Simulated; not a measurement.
**FeO (Wuestite): which magnetic order is lowest**

A self-consistent run ends on one state, which hangs on the start. Several orders of FeO (Wuestite) are therefore started and their energies compared.

Method: PBEsol with U = 4.5 eV on Fe d; plane-wave spin-polarised DFT, collinear, default PAW files, self-consistent single point.

## (1) Starting point

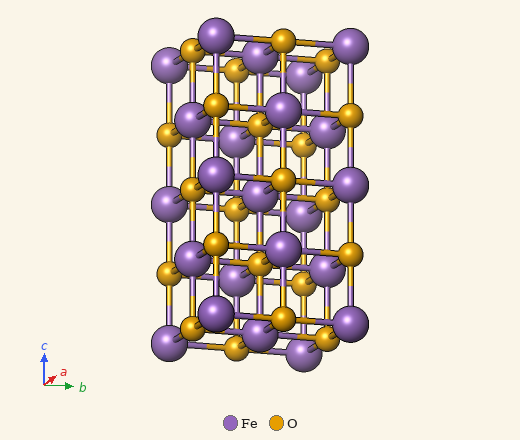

The starting structure, seen from a free direction (iron purple, oxygen orange). 1×1×2 cells are drawn. This picture shows the conventional cell, with its axes. Some periodic images of atoms are drawn too.

## (2) Start 1: ferro +

The first start has every moment pointing the same way.

Input file input.yaml:

```yaml
crystal:
  lattice:
    - [0.0, 2.15, 2.15]
    - [2.15, 0.0, 2.15]
    - [2.15, 2.15, 0.0]
  atoms:
    - { symbol: Fe, position: [0.0, 0.0, 0.0], spin: 4.0 }
    - { symbol: O, position: [0.5, 0.5, 0.5] }
magnetization:
  spin_polarized: true
kpoints:
  mp_grid: { grid: [12, 12, 12] }
hamiltonian:
  xc: pbesol
  hubbard: { sites: [{ species: Fe, l: d, u_eff: 4.5 }] }
scf:
  occupations: { method: fermi_dirac, width: 0.1 }
checkpoint:
  write: ground.run
  compress: false
  write_wavefunctions: false
  write_every: 100000
```

Started as:

```
$ dft run input.yaml --threads 4 --pin off --max-ram 8192MiB --backend cpu --events-out ev --progress --plain --runs-dir out
```

Numbers of over 12 decimals in the logs are rounded to 6 here.

What it wrote:

```text
Fe: projections on atomic orbitals take those of the free atom [Ne] 3s2 3p6 3d6 4s2, of charge +0.00 (hamiltonian.pseudopotentials.projection_atoms); the dataset's partial waves leave at most 1.1e-6 of an orbital's norm unspanned inside its sphere
O: projections on atomic orbitals take those of the free atom [He] 2s2 2p4, of charge +0.00 (hamiltonian.pseudopotentials.projection_atoms); the dataset's partial waves leave at most 1.9e-8 of an orbital's norm unspanned inside its sphere
Engine: dft, aarch64-unknown-linux-gnu
Pseudopotentials: kind: paw
Pseudopotential: Fe, paw, valence charge 16, recommended cutoff 420 eV (normal), Fe.paw
Pseudopotential: O, paw, valence charge 6, recommended cutoff 420 eV (normal), O.paw
Functional definition: PBEsol
  exchange = pbesol_x
  correlation = pbesol_c
Crystal: 2 atoms, lattice volume = 19.877 Å³
Basis set: ecut = 420 eV, 387 PW (Γ)
Bands: 17, of which v1, the nominal top of the filled ones, is band 11 counted from 1 (10 counted from 0)
Symmetry: 48 space group operations
Space group: Fm-3m (ITA 225), of the structure as read, at distance tolerance 2.7e-5 Å
Magnetic group: BNS 225.116 (UNI 1618), of the structure as read, at distance tolerance 2.7e-5 Å
k-points: 72 of 1728
Non-local potential: Fe, projectors of the file, l = 0: 3, l = 1: 2, l = 2: 3, l = 3: 1
Non-local potential: O, projectors of the file, l = 0: 2, l = 1: 2, l = 2: 1
PAW form: soft (Blöchl's): semilocal exchange-correlation on the pseudo side does not see the compensation charge
PAW frozen core: Fe, regenerated for the run's functional, and the local potential with it (the file was generated under x = pbe(κ = 0.804, μ = 0.219515), c = pbe(β = 0.066725))
PAW frozen core: O, regenerated for the run's functional, and the local potential with it (the file was generated under x = pbe(κ = 0.804, μ = 0.219515), c = pbe(β = 0.066725))
PAW one-centre angular grid: Fe, 590 points (default); XC on 64 Gauss nodes
PAW one-centre angular grid: O, 110 points (default); XC on 64 Gauss nodes
Initial density: superposition of atomic densities (chi_scale 0.1, normalization cell, long waves kept (reshape's long-wave potential 0.00 eV rms))
Starting moments: Σ|m| = 4 μB on 1 of 2 sites
Initial wavefunctions: pseudopotential atomic-orbital guess
Functional: x = pbesol(κ = 0.804, μ = 0.123457), c = pbesol(β = 0.046)
SCF iter   1: F=—  HF=-5007.031664 eV  |F-HF|=—  |Δ(HF+E_count)|=         —  Δρ=1.02e-1 (↑6.41e-2 ↓1.02e-1)  dr2=4.06e0  dr2_m=1.84e-1  M=3.999 μB ∫|m|=3.999 μB  β_m=0.30  ethr=3.10e-3  ⟨swp⟩=4.0  Hψ=10055  notcnv=0
preconditioner: auto → none  [metal: Δε(μ)=0.033 eV  Ē_g=14.439 eV  σ=0.100 eV  W_gap=0.08  n_scr=8 (ndim 8)  ℏωp=31.2 eV  f_vac=0.000  D(μ)=2.01/eV (n_scr^D=26)  sad-step TF]
SCF iter   2: F=—  HF=-5006.472685 eV  |F-HF|=—  |Δ(HF+E_count)|=   5.59e-1  Δρ=3.26e-2 (↑3.08e-2 ↓3.26e-2)  dr2=3.87e-1  dr2_m=6.78e-2  M=4.002 μB ∫|m|=4.002 μB  β_m=1.00  ethr=3.10e-3  ⟨swp⟩=2.6  Hψ=5539  notcnv=0
SCF iter   3: F=—  HF=-5006.577382 eV  |F-HF|=—  |Δ(HF+E_count)|=   1.05e-1  Δρ=1.58e-2 (↑1.58e-2 ↓1.16e-2)  dr2=4.62e-2  dr2_m=6.28e-3  M=4.008 μB ∫|m|=4.016 μB  β_m=1.00  ethr=1.76e-3  ⟨swp⟩=2.1  Hψ=4237  notcnv=0
SCF iter   4: F=—  HF=-5006.651578 eV  |F-HF|=—  |Δ(HF+E_count)|=   7.42e-2  Δρ=6.18e-3 (↑6.18e-3 ↓5.94e-3)  dr2=6.29e-3  dr2_m=4.83e-4  M=4.010 μB ∫|m|=4.022 μB  β_m=1.00  ethr=2.10e-4  ⟨swp⟩=2.2  Hψ=4104  notcnv=0
SCF iter   5: F=—  HF=-5006.700499 eV  |F-HF|=—  |Δ(HF+E_count)|=   4.89e-2  Δρ=1.36e-3 (↑9.58e-4 ↓1.36e-3)  dr2=6.62e-4  dr2_m=2.53e-5  M=4.008 μB ∫|m|=4.022 μB  β_m=0.30  ethr=2.86e-5  ⟨swp⟩=2.3  Hψ=4761  notcnv=0
Mixer restart at iter 5: flushing history
spin-set hold released at iteration 5 (site moments contracting): the magnetisation degrees of freedom join the quasi-Newton model from the next iteration; the mixer history was flushed
SCF iter   6: F=—  HF=-5006.721477 eV  |F-HF|=—  |Δ(HF+E_count)|=   2.10e-2  Δρ=9.92e-4 (↑8.10e-4 ↓9.92e-4)  dr2=3.01e-4  dr2_m=1.84e-5  M=4.007 μB ∫|m|=4.021 μB  β_m=0.65  ethr=3.01e-6  ⟨swp⟩=2.2  Hψ=2973  notcnv=0
SCF iter   7: F=—  HF=-5006.744046 eV  |F-HF|=—  |Δ(HF+E_count)|=   2.26e-2  Δρ=7.63e-4 (↑5.93e-4 ↓7.63e-4)  dr2=2.58e-4  dr2_m=9.35e-6  M=4.004 μB ∫|m|=4.019 μB  β_m=0.61  ethr=1.37e-6  ⟨swp⟩=2.0  Hψ=4306  notcnv=0
SCF iter   8: F=—  HF=-5006.744041 eV  |F-HF|=—  |Δ(HF+E_count)|=   4.98e-6  Δρ=5.80e-4 (↑3.67e-4 ↓5.80e-4)  dr2=1.38e-4  dr2_m=4.28e-6  M=4.003 μB ∫|m|=4.018 μB  β_m=0.52  ethr=1.17e-6  ⟨swp⟩=2.2  Hψ=3901  notcnv=0
SCF iter   9: F=—  HF=-5006.744020 eV  |F-HF|=—  |Δ(HF+E_count)|=   2.09e-5  Δρ=1.68e-4 (↑1.27e-4 ↓1.68e-4)  dr2=9.67e-6  dr2_m=1.01e-6  M=4.003 μB ∫|m|=4.018 μB  β_m=0.66  ethr=6.27e-7  ⟨swp⟩=1.6  Hψ=2900  notcnv=0
[...]
SCF 1 converged in 12 iterations: F = -5006.744021 eV  dr2 = 1.15e-10
  greatest PAW one-centre occupation: 1.005 electrons in one spin orbital (limit 2), on the Fe atom at site 0 (counted from 0), in its partial waves of l = 1
Symmetry: 12 space group operations
k-points: 189 of 1728
Initial density: read from a saved state, or passed on in memory by an earlier SCF of this step, an earlier step, the calling program or the single point that the run made first
Starting moments: Σ|m| = 4 μB on 1 of 2 sites; this step starts from the density that it was given
[...]
preconditioner: auto → none  [insulator: Δε(μ)=1.203 eV  Ē_g=14.918 eV  σ=0.100 eV  W_gap=0.98  n_scr=8 (ndim 8)  ℏωp=31.2 eV  f_vac=0.000  D(μ)=0.00/eV (n_scr^D=0)  ε∞_Penn≈5.4]
[...]
SCF 2 converged in 6 iterations: F = -5007.476921 eV  dr2 = 8.93e-9
Symmetry: 8 space group operations
k-points: 280 of 1728
[...]
preconditioner: auto → none  [insulator: Δε(μ)=0.988 eV  Ē_g=14.914 eV  σ=0.100 eV  W_gap=0.97  n_scr=8 (ndim 8)  ℏωp=31.2 eV  f_vac=0.000  D(μ)=0.00/eV (n_scr^D=0)  ε∞_Penn≈5.4]
[...]
SCF iter   4: F=—  HF=-5007.463279 eV  |F-HF|=—  |Δ(HF+E_count)|=   9.96e-5  Δρ=8.33e-5 (↑8.33e-5 ↓7.29e-5)  dr2=1.45e-6  dr2_m=4.51e-7  M=4.000 μB ∫|m|=4.000 μB  ethr=7.31e-7  ⟨swp⟩=1.0  Hψ=21904  notcnv=0
SCF iter   5: F=-5007.463279 eV  HF=-5007.463279 eV  |F-HF|=1.07e-8  |Δ(HF+E_count)|=   3.69e-7  Δρ=9.73e-6 (↑9.73e-6 ↓7.68e-6)  dr2=1.31e-8  dr2_m=6.60e-9  M=4.000 μB ∫|m|=4.000 μB  ethr=4.55e-10  ⟨swp⟩=1.6  Hψ=26743  notcnv=0
SCF iter   6: F=-5007.463279 eV  HF=-5007.463279 eV  |F-HF|=1.06e-8  |Δ(HF+E_count)|=  4.82e-11  Δρ=9.72e-6 (↑9.72e-6 ↓7.66e-6)  dr2=1.30e-8  dr2_m=6.62e-9  M=4.000 μB ∫|m|=4.000 μB  ethr=5.96e-11  ⟨swp⟩=1.0  Hψ=31302  notcnv=0
SCF 3 converged in 6 iterations: F = -5007.463279 eV  dr2 = 1.30e-8
iter 1 solved again at ethr=5.18e-9 eV; its pass at ethr=3.10e-3 eV (dr2=1.14e-6 eV) is discarded
SCF iter   1: F=—  HF=-5007.476921 eV  |F-HF|=—  |Δ(HF+E_count)|=         —  Δρ=9.53e-6 (↑9.53e-6 ↓6.76e-6)  dr2=9.03e-9  dr2_m=7.18e-9  M=4.000 μB ∫|m|=4.005 μB  β_m=0.30  ethr=5.18e-9  ⟨swp⟩=3.0  Hψ=46261  notcnv=0
preconditioner: auto → none  [insulator: Δε(μ)=0.961 eV  Ē_g=14.881 eV  σ=0.100 eV  W_gap=0.94  n_scr=8 (ndim 8)  ℏωp=31.2 eV  f_vac=0.000  D(μ)=0.00/eV (n_scr^D=0)  ε∞_Penn≈5.4]
SCF iter   2: F=-5007.476921 eV  HF=-5007.476921 eV  |F-HF|=1.19e-9  |Δ(HF+E_count)|=  8.02e-10  Δρ=5.60e-6 (↑5.32e-6 ↓5.60e-6)  dr2=1.31e-9  dr2_m=4.55e-9  M=4.000 μB ∫|m|=4.005 μB  ethr=4.11e-11  ⟨swp⟩=4.1  Hψ=18237  notcnv=0
SCF 4 converged in 2 iterations: F = -5007.476921 eV  dr2 = 1.31e-9
Symmetry: 4 space group operations
k-points: 476 of 1728
Initial wavefunctions: those read from a saved state, or passed on in memory by an earlier step or the calling program
iter 1 solved again at ethr=5.96e-12 eV; its pass at ethr=4.55e-6 eV (dr2=1.31e-9 eV) is discarded
SCF iter   1: F=—  HF=-5007.476921 eV  |F-HF|=—  |Δ(HF+E_count)|=         —  Δρ=5.60e-6 (↑5.32e-6 ↓5.60e-6)  dr2=1.31e-9  dr2_m=4.55e-9  M=4.000 μB ∫|m|=4.005 μB  ethr=5.96e-12  ⟨swp⟩=1.0  Hψ=92717  notcnv=0
SCF iter   2: F=—  HF=-5007.476921 eV  |F-HF|=—  |Δ(HF+E_count)|=   1.32e-7  Δρ=3.08e-5 (↑3.08e-5 ↓2.90e-5)  dr2=4.08e-7  dr2_m=1.03e-8  M=4.000 μB ∫|m|=4.005 μB  ethr=4.55e-6  ⟨swp⟩=1.0  Hψ=68370  notcnv=0
SCF iter   3: F=-5007.476921 eV  HF=-5007.476921 eV  |F-HF|=2.68e-9  |Δ(HF+E_count)|=   1.30e-7  Δρ=3.05e-6 (↑3.05e-6 ↓2.64e-6)  dr2=3.18e-9  dr2_m=1.07e-10  M=4.000 μB ∫|m|=4.005 μB  ethr=4.55e-10  ⟨swp⟩=1.0  Hψ=36176  notcnv=0
an SCF along what the orbitals of the run's state read of its open shells (or to have them read: on a GPU, or by another smearing), with 44 of the crystal's symmetry operations given up (476 k-points in place of 72), reached no lower state that the run goes on to. This is no proof of a minimum
SCF converged after 2 iterations
Magnetization: 4.0000 μB (13.0000 up, 9.0000 down)
Absolute magnetization: 4.0043 μB (∫|ρ↑−ρ↓|, with the PAW one-centre terms)
Spin contamination: 0.0055 ħ² per cell (⟨S²⟩ above its minimum at these occupations)
Per-site moments (μB) at R_I (Å): [(3.480074, 0.886875), (0.202537, 0.886875)]
Free energy (F): -5007.476921 eV
Harris-Foulkes:  -5007.476921 eV  (|F-HF|=1.19e-9)
Internal energy: -5007.476876 eV  (E = F + TS)
E sigma→0 (E₀):  -5007.476899 eV
Entropy (-TS):   -0.000045 eV (-0.023 meV/atom)
Fermi energy:    14.350320 eV
--- Per-component energies (eV) ---
  E_band       = -276.145898
  E_kinetic    = 514.769444
  E_local      = -2589.385935  (includes V_loc(G=0)·N_el)
  E_nonlocal   = 282.797094
  E_hartree    = 1054.586381
  E_xc         = -186.168495
  E_vxc        = -239.907104  (∫ρ·V_xc dr)
  E_hubbard    = 0.731918  (on-site DFT+U / exact-exchange correction)
  E_vhub       = -12.629444  (the Hubbard potential's part of the band-sum identity)
  E_paw        = -1493.074779  (= ΣΔE_a)
  E_vpaw       = -340.965334  (= ΣTr[D̂ρ^β])
  E_aug_tail   = 0.003322  (compensation charges beyond the density's cutoff)
  E_ewald      = -2591.950317
  E_core_change = 0.214490  (= ΣΔE_core)
  E_smearing   = -0.000045  (= −TS)
  E_closure    = 0.000000  (closes the sum)
  Σ components = -5007.476921   (vs F -5007.476921, Δ=0.00e0)
--- Band table (eV; the first three rows and the last of 378) ---
  k-point 0 ↑: bands = [... 7 lower, 8.7319, 8.7319, 9.4366, 11.0751, 11.0958, 11.0958, 14.6355, 29.4939, ... 2 higher]
  k-point 1 ↑: bands = [... 7 lower, 8.4876, 8.5370, 9.4350, 10.7164, 11.3598, 11.3739, 15.1728, 28.3970, ... 2 higher]
  k-point 2 ↑: bands = [... 7 lower, 8.0345, 8.0445, 9.4930, 10.2083, 11.9576, 11.9704, 16.2659, 26.6112, ... 2 higher]
  k-point 188 ↓: bands = [... 7 lower, 9.9387, 13.4771, 17.1883, 17.1883, 18.8907, 18.8907, 19.2506, 24.2533, ... 2 higher]
Occupation matrices written to <dir>
```

The job ended after 42 s (4 threads of Arm Neoverse V1, shared host; peak memory 1.1 GiB).

The column dr2 measures how far the density is from self-consistency, as an energy; F and HF (Harris–Foulkes) agree once it is small.

Site moment by atom:

```csv
atom,site moment (μB)
Fe1,3.48
O2,0.20
```

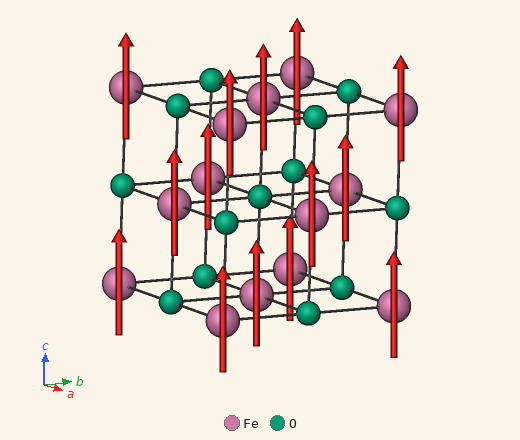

Site moment as arrows, the longest 3.48 μB. Up and down stand for the sign. Arrows give size and sign along the axis of quantisation, drawn up and down the page. Some periodic images of atoms are drawn too.

The run ends ferromagnetic, with moments up to 3.48 μB.

## (3) Start 2: antiferro q=(0,1/2,1/2) +−

Wavevectors q are in fractions of the reciprocal vectors of the first cell as typed.

Now an order with opposed moments, at the same cutoff and smearing.

To compare like with like, the orbital state of the lowest run so far is carried over.

The cell is doubled to 4 atoms to hold this order.

Input file input.yaml:

```yaml
crystal:
  lattice:
    - [0.0, 2.15, 2.15]
    - [4.3, 0.0, 4.3]
    - [4.3, 2.15, 2.15]
  atoms:
    - { symbol: Fe, position: [0.0, 0.0, 0.0], spin: 4.0 }
    - { symbol: Fe, position: [0.0, 0.5, 0.0], spin: -4.0 }
    - { symbol: O, position: [0.5, 0.0, 0.5] }
    - { symbol: O, position: [0.5, 0.5, 0.5] }
magnetization:
  spin_polarized: true
kpoints:
  mp_grid: { grid: [12, 6, 12] }
hamiltonian:
  xc: pbesol
  hubbard:
    occupation_matrices:
      a0_more:
        matrix:
          - [0.9957, 0.0, 0.0, 0.0, 0.0001]
          - [0.0, 0.9978, -0.0002, 0.0001, 0.0002]
          - [0.0, -0.0002, 0.9978, -0.0001, 0.0002]
          - [0.0, 0.0001, -0.0001, 0.9957, 0.0]
          - [0.0001, 0.0002, 0.0002, 0.0, 0.9978]
      a0_less:
        matrix:
          - [0.1084, 0.0026, 0.0026, 0.0, 0.0051]
          - [0.0026, 0.3532, 0.3071, 0.0044, -0.3071]
          - [0.0026, 0.3071, 0.3532, -0.0044, -0.3071]
          - [0.0, 0.0044, -0.0044, 0.1084, 0.0]
          - [0.0051, -0.3071, -0.3071, 0.0, 0.3532]
    sites:
      - { site: 0, l: d, u_eff: 4.5, starting_ns: [{ spin: up, occupation_matrix: a0_more }, { spin: down, occupation_matrix: a0_less }] }
      - { site: 1, l: d, u_eff: 4.5, starting_ns: [{ spin: up, occupation_matrix: a0_less }, { spin: down, occupation_matrix: a0_more }] }
scf:
  occupations: { method: fermi_dirac, width: 0.1 }
  lower_state_search: "off"
checkpoint:
  write: ground.run
  compress: false
  write_wavefunctions: false
  write_every: 100000
```

What it wrote:

```text
Warning: crystal.symmetry: narrowed to the stabiliser of the occupation matrices — unitary ops 16 → 2, anti-unitary 16 → 2; lowered by the specified shells (site 0, l: d), (site 1, l: d); largest admitted image defect 4.4e-16, smallest excluded 8.9e-5 — at a rounding scale rather than a splitting's, so precision (not physics) most likely lowered the group: (i) a fixed point transcribed at too few decimals — re-emit the block at full precision (to 7 decimals or more, rounded to nearest) from a symmetrised source (a converged report's `n_mat` / `n_mat_spinor`) (of a frozen-density pass: in the run whose state it reads); [rest of the remark cut]
basis.fft_grid_basis auto: the FFT boxes are laid along the combinations [[1, 0, 0], [0, 1, -1], [-1, 0, 1]] of the cell's own vectors, 3.041, 3.041 and 4.300 Å long. The dense box has 24×24×30 points. Along the cell's own vectors, as sized, it would have 24×45×36, 2.25 times as many. basis.fft_grid_basis: typed keeps the cell's own vectors: state it where this run's energies or levels are differenced outside the engine with another run's, or held beside a run that keeps those vectors.
[...]
Crystal: 4 atoms, lattice volume = 39.753 Å³
Basis set: ecut = 420 eV, 775 PW (Γ), FFT grids on a1, a2−a3, −a1+a3
Bands: 32, of which v1, the nominal top of the filled ones, is band 22 counted from 1 (21 counted from 0)
Symmetry: 2 space group operations
k-points: 436 of 864
[...]
Starting moments: Σ|m| = 8 μB on 2 of 4 sites
[...]
SCF iter   1: F=—  HF=-10015.974561 eV  |F-HF|=—  |Δ(HF+E_count)|=         —  Δρ=1.03e-1 (↑1.03e-1 ↓1.03e-1)  dr2=8.64e0  dr2_m=8.53e-1  M=0.000 μB ∫|m|=7.381 μB  β_m=0.30  ethr=3.10e-3  ⟨swp⟩=4.7  Hψ=47677  notcnv=0  defer=358
[...]
SCF iter  44: F=-10014.925741 eV  HF=-10014.925741 eV  |F-HF|=1.38e-9  |Δ(HF+E_count)|=   4.97e-6  Δρ=1.53e-6 (↑1.53e-6 ↓1.53e-6)  dr2=4.86e-10  dr2_m=4.13e-10  M=0.000 μB ∫|m|=7.651 μB  ethr=2.27e-10  ⟨swp⟩=4.0  Hψ=41112  notcnv=0
SCF 1 converged in 44 iterations: F = -10014.925741 eV  dr2 = 4.86e-10
[...]
SCF converged after 44 iterations
Magnetization: 0.0000 μB (22.0000 up, 22.0000 down)
Absolute magnetization: 7.6515 μB (∫|ρ↑−ρ↓|, with the PAW one-centre terms)
[...]
Per-site moments (μB) at R_I (Å): [(3.456715, 0.886875), (-3.456715, 0.886875), (-0.052273, 0.886875), (0.052273, 0.886875)]
Free energy (F): -10014.925741 eV
[...]
Internal energy: -10014.925708 eV  (E = F + TS)
E sigma→0 (E₀):  -10014.925725 eV
Entropy (-TS):   -0.000033 eV (-0.008 meV/atom)
Fermi energy:    14.572956 eV
[...]
--- Specified on-site occupations, and those of the state reported ---
  electrons in the specified blocks: 12.5224 specified, 12.5229 found
  site 0 (l=d) ↓: largest change of an orbital's occupation 0.2834; electrons 1.2764 specified, 1.2815 found; spectral distance 0.0189
  site 1 (l=d) ↑: largest change of an orbital's occupation 0.2834; electrons 1.2764 specified, 1.2815 found; spectral distance 0.0189
[...]
Occupation matrices written to <dir>
```

It took 40 s on 4 threads; peak memory 1 GiB.

Site moment by atom:

```csv
atom,site moment (μB)
Fe1,3.46
Fe2,-3.46
O3,-0.05
O4,0.05
```

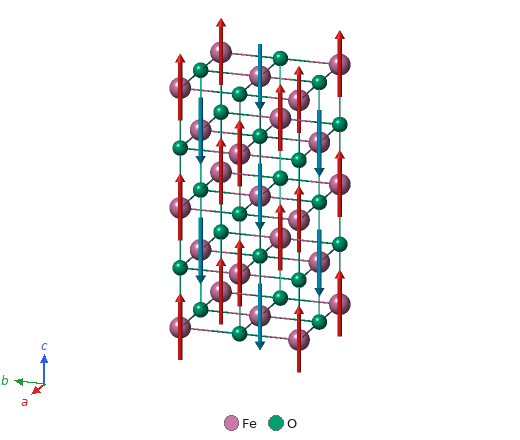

Site moment as arrows, the longest 3.46 μB. Up and down stand for the sign. Arrows give size and sign along the axis of quantisation, drawn up and down the page. The two directions have two colours. 1×1×2 conventional cells are drawn. Some periodic images of atoms are drawn too.

The run ends antiferromagnetic, with moments up to 3.46 μB, 7.03 meV an atom above the first run in free energy.

## (4) Run 3 (antiferro q=(0,0,1/2) +−)

A self-consistent run from these starting moments shows which magnetic state they lead to.

The shells start from the occupation matrices of the lowest run so far, in the hope that the orders share one orbital state.

This order needs a doubled cell of 4 atoms.

This run holds the same structure in another cell (b 6.081 → 3.041 Å, c 5.266 → 6.081 Å, α 30.0 → 60.0°, β 54.7 → 60.0°).

Edit input.yaml of step 3 so:

```diff
@@ -3,9 +3,9 @@
     - [0.0, 2.15, 2.15]
-    - [4.3, 0.0, 4.3]
-    - [4.3, 2.15, 2.15]
+    - [2.15, 0.0, 2.15]
+    - [4.3, 4.3, 0.0]
   atoms:
     - { symbol: Fe, position: [0.0, 0.0, 0.0], spin: 4.0 }
-    - { symbol: Fe, position: [0.0, 0.5, 0.0], spin: -4.0 }
-    - { symbol: O, position: [0.5, 0.0, 0.5] }
-    - { symbol: O, position: [0.5, 0.5, 0.5] }
+    - { symbol: Fe, position: [0.0, 0.0, 0.5], spin: -4.0 }
+    - { symbol: O, position: [0.5, 0.5, 0.25] }
+    - { symbol: O, position: [0.5, 0.5, 0.75] }
 magnetization:
@@ -13,3 +13,3 @@
 kpoints:
-  mp_grid: { grid: [12, 6, 12] }
+  mp_grid: { grid: [12, 12, 6] }
 hamiltonian:
```

What it wrote:

```text
[...]
Crystal: 4 atoms, lattice volume = 39.753 Å³
Basis set: ecut = 420 eV, 779 PW (Γ)
Bands: 32, of which v1, the nominal top of the filled ones, is band 22 counted from 1 (21 counted from 0)
Symmetry: 4 space group operations
k-points: 242 of 864
[...]
Starting moments: Σ|m| = 8 μB on 2 of 4 sites
[...]
k-point 1 ↑: bands = [... 18 lower, 10.9739, 12.0937, 12.1395, 12.8099, 15.5956, 16.6517, 16.6975, 17.5865, ... 6 higher]
  k-point 2 ↑: bands = [... 18 lower, 10.7981, 12.4875, 12.4922, 12.7148, 16.5252, 16.6764, 16.7528, 17.4699, ... 6 higher]
  k-point 241 ↓: bands = [... 18 lower, 11.1254, 12.0076, 12.2685, 13.2327, 15.9763, 17.3209, 17.7056, 18.0222, ... 6 higher]
Occupation matrices written to <dir>
[key lines of the parts left out:]
SCF converged after 47 iterations
Magnetization: -0.0000 μB (22.0000 up, 22.0000 down)
Free energy (F): -10015.055821 eV
Fermi energy:    14.392164 eV
```

The job ended after 2.7 min (4 threads; peak memory 1.9 GiB; 11 min of CPU time).

[end of part 1 of 2]

[Logs and program files are shortened in this print: banners, set-up blocks, solver, clock and traceback lines can be left out without a mark of their own.]

[Logs are printed without paths, hosts, clocks, repeated set-up lines and the standing remarks that a program may print on its own settings, such as how far it seeks lower states.]

[Hosts, paths, dates, database ids (printed as entryN), source tags and the programs' standing remarks are cut or masked in the printed files.]

[Where a cell is said to come from a database of computed structures, the database is the Materials Project.]
